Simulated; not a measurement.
# Tl on the Li site in LiF: how the atoms around it move

Tl on the Li site in LiF, a crystal with space group Fm3̄m: charge state −1, in a supercell of 54 atoms whose total spin moment was set to 1 μB. The atoms were relaxed with PBEsol.

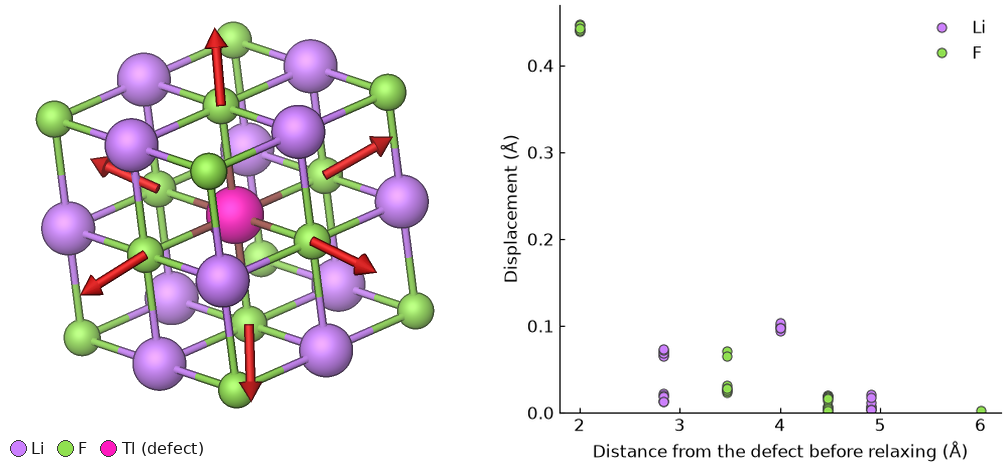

Left: the surroundings of the defect before relaxing, with arrows 3 times as long as the displacements. Right: how far each other atom moves.

The nearest neighbours of the Tl atom are six F. Their distance from it grows from 2.00 to 2.41 Å on average. The largest displacement of another atom is 0.45 Å; beyond 4.2 Å, half the shortest distance between a defect and its periodic image, no atom moves by more than 0.03 Å.

Cost of the run (relaxation of atoms, PBEsol, spin-polarised, Li26TlF27, 54 atoms, charge -1, k-mesh 1×1×1, cutoff 420 eV): 58 s of wall time on 4 threads of Arm Neoverse V1, shared host.
